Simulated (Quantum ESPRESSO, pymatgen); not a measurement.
# The cell of Ge by three functionals, against the measured one

Germanium, cubic, space group Fd3̄m (No. 227), with a = 5.658 Å, as measured (doi:10.1107/S0021889875010965). The cell and the atoms were relaxed at zero pressure with three functionals in Quantum ESPRESSO.

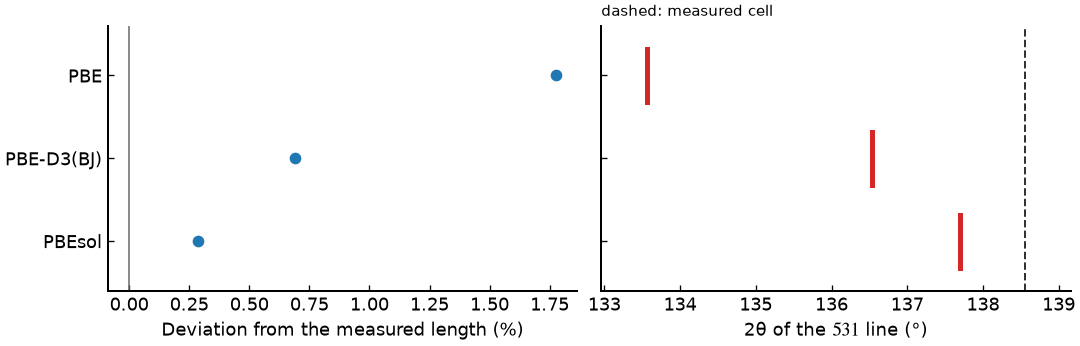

The volume deviates by +0.9 % with PBEsol, the smallest cell, to +5.4 % with PBE, the largest. The dispersion correction in PBE-D3(BJ) makes the cell's volume 3.2 % smaller than with PBE alone. In a powder pattern that matters: with Co Kα₁ radiation (1.7890 Å) the (531) line stands at 138.56° for the measured cell and between 133.56° and 137.70° for the computed ones, a smaller cell giving the larger angle. The computed cells leave out thermal expansion and zero-point motion, which usually make a real cell slightly larger; it was measured at 298.15 K.

```
functional  a (Å)  volume (%)
  measured  5.658            
    PBEsol  5.674        +0.9
PBE-D3(BJ)  5.697        +2.1
       PBE  5.758        +5.4
```

Wall times of the underlying runs (Ge), on shared hosts:

| program | run | level | atoms | k-mesh | cutoff | hardware | wall time |
| --- | --- | --- | --- | --- | --- | --- | --- |
| pymatgen | X-ray powder pattern | – | – | – | – | 4 threads of Arm Neoverse V2 | 1.6 s |
| Quantum ESPRESSO's pw.x | cell relaxation | PBE | 2 | 10×10×10 | 544.2 eV | 4 MPI ranks of Arm Neoverse V2 | 15 s |
| Quantum ESPRESSO's pw.x | cell relaxation | PBEsol | 2 | 10×10×10 | 544.2 eV | 4 MPI ranks of Arm Neoverse V2 | 12 s |
| Quantum ESPRESSO's pw.x | cell relaxation | PBE-D3(BJ) | 2 | 10×10×10 | 544.2 eV | 4 MPI ranks of Arm Neoverse V2 | 13 s |

[This study's Quantum ESPRESSO runs used version 7.5.]
